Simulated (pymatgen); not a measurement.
# X-ray and neutron powder patterns of KAsF₆

KAsF₆ (space group R3̄m, No. 166), a = 7.352 Å and c = 7.235 Å. Both patterns were computed from this one structure by kinematic theory, for Cu Kα radiation (1.5418 Å) and neutrons of 1.1545 Å (nuclear scattering alone). The axis Q = 4π sin θ/λ doesn’t depend on the wavelength, so lines of the same planes stand at the same place.

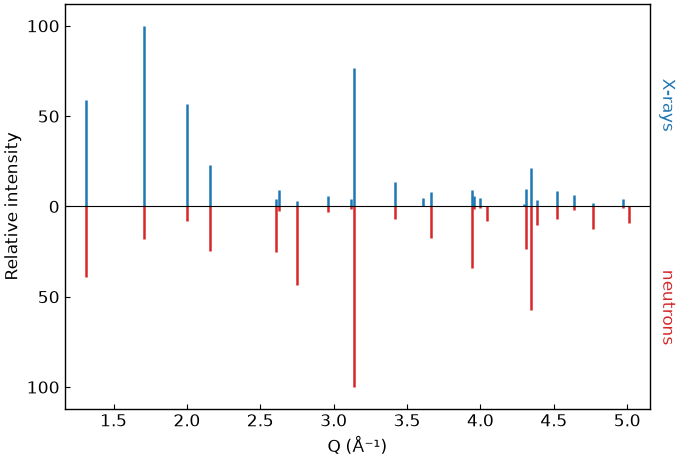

In the range that both cover, (110) (d = 3.676 Å) is the strongest line with X-rays and (122) (d = 2.004 Å) with neutrons. (211) goes from 3 % with X-rays to 44 % with neutrons. (110) goes from 100 % with X-rays to 18 % with neutrons. X-rays scatter from electrons, so As with 33 of them outweighs F with 9, and the atoms' scattering falls off towards high Q. Neutrons scatter from nuclei, without such a fall-off, and with scattering lengths that have nothing to do with the number of electrons: 6.6 fm for As, 3.7 fm for K and 5.7 fm for F. The X-ray pattern was computed with B factors of 0.8 to 1.3 Å², the neutron pattern with the atoms at rest. Both patterns are scaled to their strongest line in the range shown, and some weak lines are left out.

Measured cost of the runs behind these results (pymatgen, KAsF6), all on 1 thread of Arm Neoverse V1, shared host:

| run | wall time |
| --- | --- |
| X-ray powder pattern | 1.5 s |
| neutron powder pattern | 1.5 s |
